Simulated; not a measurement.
# CHBGe (singlet): one geometry, many settings at a displaced geometry (v2)

What do other methods and options give for CHBGe (singlet) at this geometry, and how long do they take?

The runs use an electronic-structure code, Gaussian basis; the settings change from run to run.

17 further runs of the same task are left out: 7 that didn't finish, 10 set aside as unsound or not needed.

### 1 The system

The geometry is a PBE0/def2-TZVP stationary point (not a proven minimum) with its atoms shifted at random (size 0.100 Å). No spin-orbit coupling is included. The filled d shell of Ge may be among the frozen orbitals whatever the setting's name suggests; the logs give the count.

4 atoms, charge 0, spin multiplicity 1.

Atoms are counted from 1 here; the program's logs count them from 0.

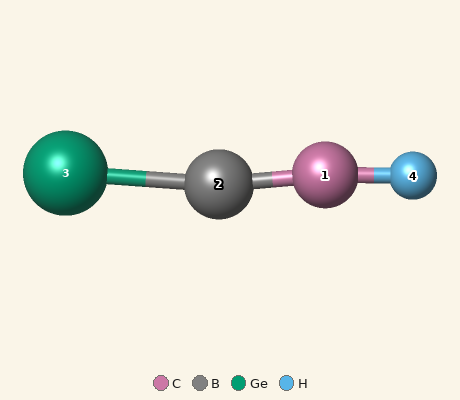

The structure; carbon pink, boron grey, germanium teal, hydrogen blue; atoms are numbered from 1 in the order of the file.

### 2 CISD/cc-pVDZ

The input, in.yaml:

```yaml
crystal:
  periodic: [false, false, false]
  atoms:
    - {symbol: C, position_ang: [0.064568, 0.023749, 0.869266]}
    - {symbol: B, position_ang: [-0.100306, 0.032123, -0.456240]}
    - {symbol: Ge, position_ang: [-0.023685, -0.000301, -2.376120]}
    - {symbol: H, position_ang: [0.059423, -0.055571, 1.963094]}
basis:
  gaussian: {orbitals: cc-pVDZ}
correlation: {active_space: {ras: {orbitals: [6, 0, 38], electrons: 12, max_holes: 2, max_particles: 2}, fixed_orbitals: true}}
scf: {lower_state_search: light}
```

Launch:

```console
$ dft run in.yaml --threads 1 --pin off --events-out ev --progress --plain --max-ram 2393MiB
```

Log:

```text
Functional definition: HF
  name "HF"
  cite "Fock, Z. Phys. 61, 126 (1930) doi:10.1007/BF01340294"
  parent pbe
  exchange = exact_x
  correlation = 0
639 factors; integrals over basis functions are off by at most 1.2e-3 eV
mean field evaluation 1: about -58181.0582 eV, gradient 3.6e1 eV
mean field evaluation 2: about -58181.1399 eV, gradient 3.6e1 eV
mean field evaluation 4: about -58186.1834 eV, gradient 5.5e0 eV
mean field evaluation 8: about -58186.3670 eV, gradient 1.7e-1 eV
mean field evaluation 16: about -58177.3686 eV, gradient 2.9e1 eV
mean field evaluation 32: about -58186.3657 eV, gradient 2.2e-1 eV
mean field evaluation 64: about -58186.0759 eV, gradient 5.6e0 eV
mean field -58186.36733890 eV, -2138.3095595683 hartree, gradient 2.2e-6 eV, S^2 0.000000; 9 other end points of the search recorded, 0 dependent functions left out
reference -58186.36733890 eV, -2138.3095595683 hartree; 22, 22 occupied and 38, 38 virtual orbitals, 639 factors
state -58193.97258515 eV, -2138.5890472129 hartree
Total energy: -58193.97258515 eV, -2138.5890472129 hartree
```

Wall time 2.8 s (1 thread of Arm Neoverse V2, shared host).

From the report: 73,531 determinants.

### 3 BCCD(T)/def2-SVPD

Edit in.yaml of step 2 so:

```diff
@@ -8,4 +8,5 @@
 basis:
-  gaussian: {orbitals: cc-pVDZ}
-correlation: {active_space: {ras: {orbitals: [6, 0, 38], electrons: 12, max_holes: 2, max_particles: 2}, fixed_orbitals: true}}
-scf: {lower_state_search: light}
+  gaussian: {orbitals: def2-SVPD}
+magnetization: {spin_polarized: false}
+hamiltonian: {xc: {name: PBE}}
+correlation: {method: bccd_t, electrons: outside_noble_gas}
```

Same command.

Log, cut to the lines that bear on the results:

```text
Functional definition: PBE
  name "PBE"
  cite "Perdew, Burke & Ernzerhof, Phys. Rev. Lett. 77, 3865 (1996) doi:10.1103/PhysRevLett.77.3865"
  parent pbe
[...]
848 factors; integrals over basis functions are off by at most 1.3e-3 eV
[...]
mean field -58224.59236052 eV, -2139.7143032029 hartree, gradient 6.0e-6 eV, S^2 0.000000; 0 other end points of the search recorded, 0 dependent functions left out
16 core orbitals not correlated: weight in the atoms' cores, before any rotation towards them, 0.999 or more for the frozen orbitals, at most 0.000 for the correlated occupied ones
reference -58177.60454319 eV, -2137.9875327655 hartree; 6, 6 occupied and 64, 64 virtual orbitals, 848 factors
second order -9.52401524 eV of doubles, -0.57422891 eV of singles
cycle   1  -8.49841958 eV  change     1.6e0 eV  update   2.7e-1
[...]
cycle  12  -9.52566141 eV  change   -9.6e-6 eV  update   1.1e-5
perturbative correction -0.76392486 eV, -0.0280737207 hartree
Total energy: -58187.89412945 eV, -2138.3656680861 hartree
```

Wall time 5.5 s (1 thread of Arm Neoverse V2, shared host); peak memory 0.26 GiB.

From the report: correlation -10.2896 eV; largest double amplitude 0.09.

### 4 CCSD on RHF/cc-pVDZ

Edit in.yaml of step 3 so:

```diff
@@ -8,5 +8,4 @@
 basis:
-  gaussian: {orbitals: def2-SVPD}
+  gaussian: {orbitals: cc-pVDZ, fitting: {mean_field: def2-universal-jkfit}}
 magnetization: {spin_polarized: false}
-hamiltonian: {xc: {name: PBE}}
-correlation: {method: bccd_t, electrons: outside_noble_gas}
+correlation: {method: ccsd, electrons: outside_noble_gas, diis_vectors: 1}
```

Launched as before.

Log, cut to the lines that bear on the results:

```text
Functional definition: HF
  name "HF"
  cite "Fock, Z. Phys. 61, 126 (1930) doi:10.1007/BF01340294"
  parent pbe
[...]
434 factors; integrals over basis functions are off by at most 2.1e-1 eV
[...]
mean field -58186.36553780 eV, -2138.3094933790 hartree, gradient 1.5e-6 eV, S^2 0.000000; 9 other end points of the search recorded, 0 dependent functions left out; unrestricted orbitals would lower it
16 core orbitals not correlated: weight in the atoms' cores, before any rotation towards them, 1.000 or more for the frozen orbitals, at most 0.000 for the correlated occupied ones
reference -58186.36553780 eV, -2138.3094933790 hartree; 6, 6 occupied and 38, 38 virtual orbitals, 434 factors
second order -8.23678082 eV of doubles, -0.00000000 eV of singles
cycle   1  -7.97841665 eV  change    2.6e-1 eV  update   1.8e-1
[...]
cycle  20  -8.61899681 eV  change   -3.8e-6 eV  update   1.3e-5
WARN: the results are in doubt because among natural orbitals full CI differs from the method by -0.178 eV
Total energy: -58194.98453460 eV, -2138.6262356694 hartree
In doubt: among natural orbitals full CI differs from the method by -0.178 eV
```

Wall time 2.9 s (1 thread of Arm Neoverse V2, shared host).

From the report: correlation -8.6190 eV; T1 0.032; largest double amplitude 0.11. Mind the lines of doubt at the end of the log.

### 5 MRCISD+Q(relaxed)(4,7)/STO-3G

The input, in.yaml:

```yaml
crystal:
  periodic: [false, false, false]
  atoms:
    - {symbol: C, position_ang: [0.064568, 0.023749, 0.869266]}
    - {symbol: B, position_ang: [-0.100306, 0.032123, -0.456240]}
    - {symbol: Ge, position_ang: [-0.023685, -0.000301, -2.376120]}
    - {symbol: H, position_ang: [0.059423, -0.055571, 1.963094]}
basis:
  gaussian: {orbitals: STO-3G}
hamiltonian: {pseudopotentials: {relativity: none}}
correlation: {method: fic_mrcisd_q_relaxed, electrons: outside_noble_gas, active_space: {window: {electrons: 4, orbitals: 7}}}
accuracy: high
scf: {lower_state_search: off}
```

The command is unchanged.

Log, cut to the lines that bear on the results:

```text
Functional definition: HF
  name "HF"
  cite "Fock, Z. Phys. 61, 126 (1930) doi:10.1007/BF01340294"
  parent pbe
[...]
420 factors; integrals over basis functions are off by at most 3.5e-9 eV
[...]
mean field -57521.39628807 eV, -2113.8723241838 hartree, gradient 2.2e-8 eV, S^2 0.000000; 0 other end points of the search recorded, 0 dependent functions left out
reference -57521.39628807 eV, -2113.8723241838 hartree; 22, 22 occupied and 7, 7 virtual orbitals, 420 factors
state -57524.79701818 eV, -2113.9972987103 hartree
contracted CI cycle   1: correlation -0.00000000 eV, -0.0000000000 hartree, residual 1.08e1 eV
contracted CI cycle   2: correlation -2.42182973 eV, -0.0890006010 hartree, residual 2.94e0 eV
contracted CI cycle   3: correlation -2.61201139 eV, -0.0959896481 hartree, residual 1.32e0 eV
[...]
contracted CI cycle  16: correlation -2.66033757 eV, -0.0977656026 hartree, residual 1.43e-4 eV
contracted CI cycle  17: correlation -2.66033758 eV, -0.0977656026 hartree, residual 8.68e-5 eV
contracted CI cycle  18: correlation -2.66033758 eV, -0.0977656027 hartree, residual 5.02e-5 eV
contracted CI cycle  19: correlation -2.66033758 eV, -0.0977656027 hartree, residual 2.89e-5 eV
contracted CI cycle  20: correlation -2.66033758 eV, -0.0977656027 hartree, residual 1.51e-5 eV
contracted CI cycle  21: correlation -2.66033758 eV, -0.0977656027 hartree, residual 8.35e-6 eV
contracted CI cycle  22: correlation -2.66033758 eV, -0.0977656027 hartree, residual 5.24e-6 eV
contracted CI cycle  23: correlation -2.66033758 eV, -0.0977656027 hartree, residual 2.76e-6 eV
state -57524.79701818 eV, -2113.9972987103 hartree; corrected -57527.65416031 eV, -2114.1022967470 hartree
Total energy: -57527.65416031 eV, -2114.1022967470 hartree
Checks for a lower state left out: stability, starts, cluster_reference, orbital_swaps, neighbouring_geometries, increment
```

It took 1.6 s on 1 thread of Arm Neoverse V2, shared host.

From the report: 441 determinants; active occupations 1.79, 1.79, 0.18, 0.18, 0.04, 0.04, 0.00.

### 6 BCCD on UHF/STO-3G

The input, in.yaml:

```yaml
crystal:
  periodic: [false, false, false]
  atoms:
    - {symbol: C, position_ang: [0.064568, 0.023749, 0.869266]}
    - {symbol: B, position_ang: [-0.100306, 0.032123, -0.456240]}
    - {symbol: Ge, position_ang: [-0.023685, -0.000301, -2.376120]}
    - {symbol: H, position_ang: [0.059423, -0.055571, 1.963094]}
basis:
  gaussian: {orbitals: STO-3G, point_charges: [{charge: -0.50, position_ang: [5.003, 0.356, 0.981]}]}
magnetization: {spin_polarized: true, initial_magnetization: 0}
hamiltonian: {pseudopotentials: {relativity: none}}
correlation: {method: bccd, electrons: valence}
```

The command is unchanged.

Log, cut to the lines that bear on the results:

```text
Functional definition: HF
  name "HF"
  cite "Fock, Z. Phys. 61, 126 (1930) doi:10.1007/BF01340294"
  parent pbe
[...]
315 factors; integrals over basis functions are off by at most 6.6e-5 eV
[...]
mean field -57522.66947503 eV, -2113.9191129415 hartree, gradient 1.1e-8 eV, S^2 1.247096; 20 other end points of the search recorded, 0 dependent functions left out
determinant -57522.66947503 eV, -2113.9191129415 hartree, with singles and doubles -57527.02127674 eV, -2114.0790387045 hartree
determinant -57522.65666989 eV, -2113.9186423615 hartree, with singles and doubles -57527.02195862 eV, -2114.0790637631 hartree
determinant -57521.68368172 eV, -2113.8828857057 hartree, with singles and doubles -57525.42813893 eV, -2114.0204919701 hartree
determinant -57521.68246185 eV, -2113.8828408762 hartree, with singles and doubles -57525.42802316 eV, -2114.0204877156 hartree
determinant -57521.68239467 eV, -2113.8828384073 hartree, with singles and doubles -57525.43110229 eV, -2114.0206008715 hartree
determinant -57522.66947503 eV, -2113.9191129415 hartree, with singles and doubles -57527.17081841 eV, -2114.0845342596 hartree
determinant -57522.65666989 eV, -2113.9186423615 hartree, with singles and doubles -57527.17022182 eV, -2114.0845123354 hartree
11 core orbitals not correlated: weight in the atoms' cores, before any rotation towards them, 1.000 or more for the frozen orbitals, at most 0.000 for the correlated occupied ones
reference -57522.66947503 eV, -2113.9191129415 hartree; 11, 11 occupied and 7, 7 virtual orbitals, 315 factors
second order -2.70742990 eV of doubles, -0.00000000 eV of singles
cycle   1  -4.46666746 eV  change    3.5e-2 eV  update   1.9e-1
[...]
cycle  35  -4.39182169 eV  change   -5.4e-6 eV  update   3.9e-6
WARN: the results are in doubt because among natural orbitals full CI differs from the method by -0.387 eV
Total energy: -57527.06129672 eV, -2114.0805094118 hartree
In doubt: among natural orbitals full CI differs from the method by -0.387 eV
```

It took 10 s on 1 thread of Arm Neoverse V2, shared host.

From the report: ⟨S²⟩ of the determinant 1.247 (pure singlet: 0.00); correlation -4.3918 eV; largest double amplitude 0.14. The determinant is far from a pure spin state, so its energy mixes those of several spin states (harmless only where they are near-degenerate, as at dissociation). Mind the lines of doubt at the end of the log.

### 7 HF/cc-pVDZ

The input, in.yaml:

```yaml
crystal:
  periodic: [false, false, false]
  atoms:
    - {symbol: C, position_ang: [0.064568, 0.023749, 0.869266]}
    - {symbol: B, position_ang: [-0.100306, 0.032123, -0.456240]}
    - {symbol: Ge, position_ang: [-0.023685, -0.000301, -2.376120]}
    - {symbol: H, position_ang: [0.059423, -0.055571, 1.963094]}
basis:
  gaussian: {orbitals: cc-pVDZ}
magnetization: {spin_polarized: true, initial_magnetization: 0}
hamiltonian: {xc: hf}
scf: {lower_state_search: full}
output: {orbitals: {seedname: orbitals}}
```

The command is unchanged.

Log, cut to the lines that bear on the results:

```text
Functional definition: HF
  name "HF"
  cite "Fock, Z. Phys. 61, 126 (1930) doi:10.1007/BF01340294"
  parent pbe
[...]
639 factors; integrals over basis functions are off by at most 1.2e-3 eV
[...]
mean field -58187.32652055 eV, -2138.3448088437 hartree, gradient 6.9e-6 eV, S^2 1.279289; 16 other end points of the search recorded, 0 dependent functions left out
reference -58187.32652055 eV, -2138.3448088437 hartree; 22, 22 occupied and 38, 38 virtual orbitals, 639 factors
Total energy: -58187.32652055 eV, -2138.3448088437 hartree
```

It took 12 s on 1 thread of Arm Neoverse V2, shared host.

From the report: ⟨S²⟩ of the determinant 1.279 (pure singlet: 0.00). The determinant is far from a pure spin state, so its energy mixes those of several spin states (harmless only where they are near-degenerate, as at dissociation).

### 8 All runs side by side

 † marks a result that the program doubts.

```tsv
level	correlated	functions	energy (eV)	time
CISD/cc-pVDZ	outside noble gas	60	-58193.9726	2.8 s
BCCD(T)/def2-SVPD (on PBE orbitals)	outside noble gas	86	-58187.8941	5.5 s
CCSD on RHF/cc-pVDZ †	outside noble gas	60	-58194.9845	2.9 s
MRCISD+Q(relaxed)(4,7)/STO-3G	outside noble gas	29	-57527.6542	1.6 s
BCCD on UHF/STO-3G (beside a point charge) †	valence	29	-57527.0613	10 s
HF/cc-pVDZ		60	-58187.3265	12 s
```

### 9 What came out

```
quantity                                 value
    runs                                     6
quickest  MRCISD+Q(relaxed)(4,7)/STO-3G, 1.6 s
 slowest                      HF/cc-pVDZ, 12 s
```

In words: Total energies in different bases, with other cores or another treatment of relativity can't be set against each other. HF/cc-pVDZ took 8 times as long as MRCISD+Q(relaxed)(4,7)/STO-3G; the jobs differ in more than the method.
